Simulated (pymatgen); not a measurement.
# Simulated X-ray powder pattern of BaRuO₃

BaRuO₃ is cubic, space group Pm3̄m (No. 221). What is shown is a simulation from the crystal structure: Cu Kα radiation (1.5418 Å), from 5° to 80°, kinematic theory, the atoms at rest. Lines under 2 % of the strongest are left out.

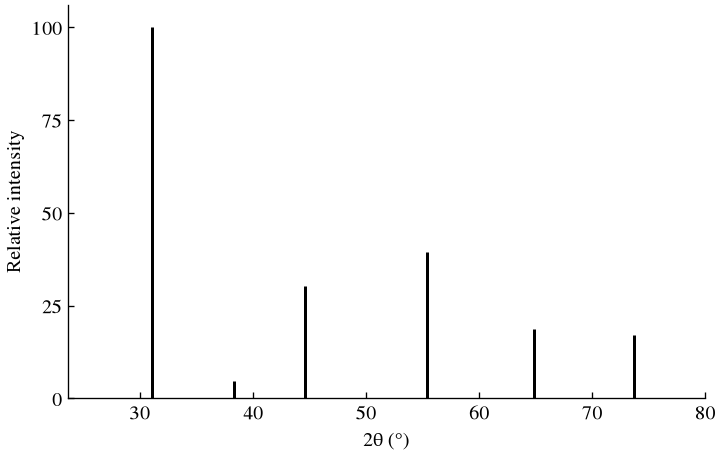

**Which spacing of lattice planes gives the strongest line?** d = λ / (2 sin θ) = 1.5418 / (2 × sin 15.560°) = 2.874 Å; the planes are (110).

**Where would the line at 44.60° stand with Mo Kα radiation (0.71073 Å)?** The spacing stays at 2.032 Å, so sin θ = 0.71073 / (2 × 2.032) = 0.1749 and 2θ = 20.1°.

**The line at 44.60° is (200). How long is the edge of the cubic cell?** a = d√4 = 2.032 × 2.000 = 4.06 Å.

The run (pymatgen, X-ray powder pattern, BaRuO3) took 3.9 s on 1 thread of Intel Xeon Platinum 8375C at 2.90GHz (Ice Lake), shared host.
